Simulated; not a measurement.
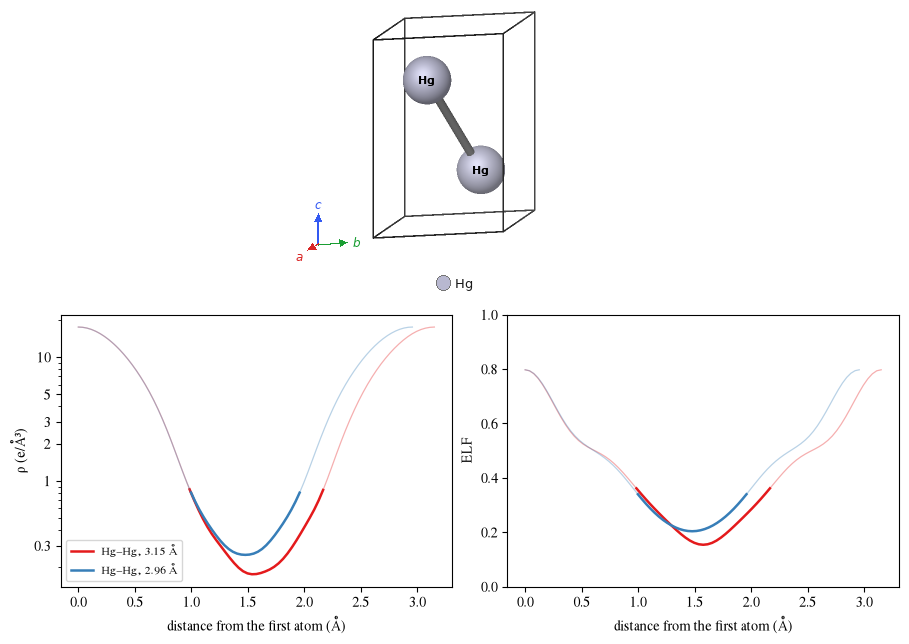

The picture shows: Hg. Valence pseudo-density and electron localisation function along straight lines between neighbouring atoms. Thin, pale parts lie inside the atomic spheres. The structure is drawn too.

Space group P6₃/mmc; a structure from a database of computed crystals, not necessarily the ambient phase; computed pressure about 7 GPa in this cell.

These are results of DFT PBEsol+D3(BJ), scalar-relativistic, plane waves, PAW, not measurements.

In a PAW calculation such maps are meaningful between the atoms, not at the nuclei.

```cif
data_structure
_symmetry_space_group_name_H-M 'P 1'
_symmetry_Int_Tables_number 1
_cell_length_a 3.1507
_cell_length_b 3.1507
_cell_length_c 4.6609
_cell_angle_alpha 90.000
_cell_angle_beta 90.000
_cell_angle_gamma 120.000
_cell_volume 40.07
loop_
_atom_site_label
_atom_site_type_symbol
_atom_site_fract_x
_atom_site_fract_y
_atom_site_fract_z
_atom_site_occupancy
Hg1 Hg 0.66667 0.33333 0.75000 1
Hg2 Hg 0.33333 0.66667 0.25000 1
```

Compare the contacts.

Hg–Hg (3.15 Å): ρ is about 0.18 e/Å³ halfway; the ELF is about 0.15 at the midpoint (no localised pair shows between them).
Hg–Hg (2.96 Å): ρ is about 0.25 e/Å³ halfway; the ELF is about 0.20 at the midpoint: no shared electron pair shows on this line.

Time and hardware: the PBEsol+D3(BJ) single point behind this (2 atoms in its input) took 3.4 s (wall time) on one thread of AMD EPYC 9R45 (Zen 5), with a peak memory of 0.45 GiB. Launch command: `dft run input.yaml --threads 1 --pin off --max-ram 2048MiB --backend cpu --events-out ev --progress --plain --runs-dir out`. The host was shared, and the program was a development build.
